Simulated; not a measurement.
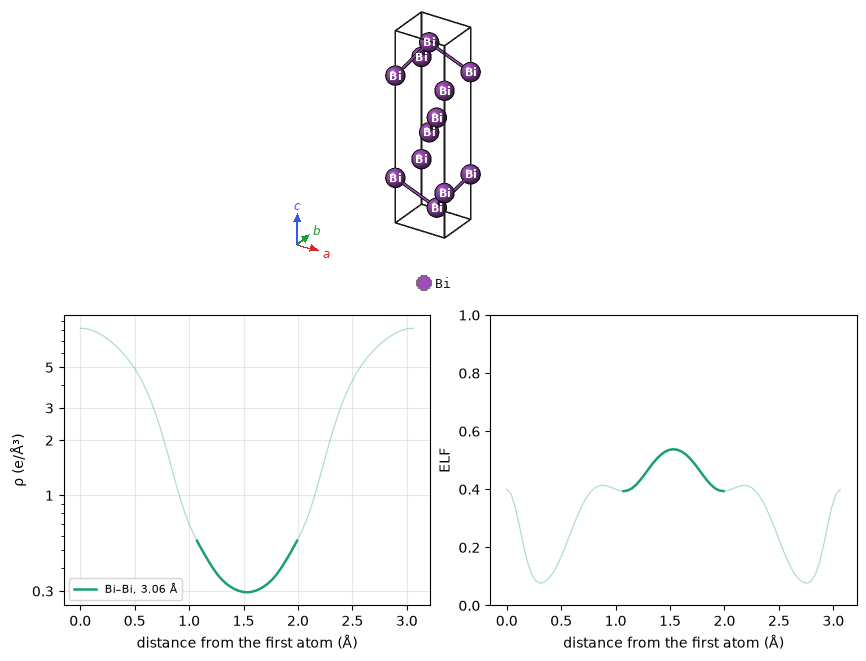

The picture shows: Bi. Valence charge density (pseudo) and electron localisation function along straight lines between neighbouring atoms. Thin, pale parts lie inside the atomic spheres. The structure is drawn too.

Space group R-3m; not relaxed (largest force 0.3 eV/Å).

Theory: Kohn-Sham DFT of a periodic cell, HSEsol, built-in PAW.

In a PAW calculation such maps are meaningful between the atoms, not at the nuclei.

### What can be read from the curves?

Bi–Bi (3.06 Å): ρ is about 0.3 e/Å³ halfway; the ELF reaches about 0.55 near the midpoint.

Run time: the HSEsol band structure behind this (2 atoms in its input) took 32 s on one NVIDIA H100 GPU, with 2 threads of AMD EPYC 7R13 (Zen 3). The host was shared, so the time is rough. The program was a development build.
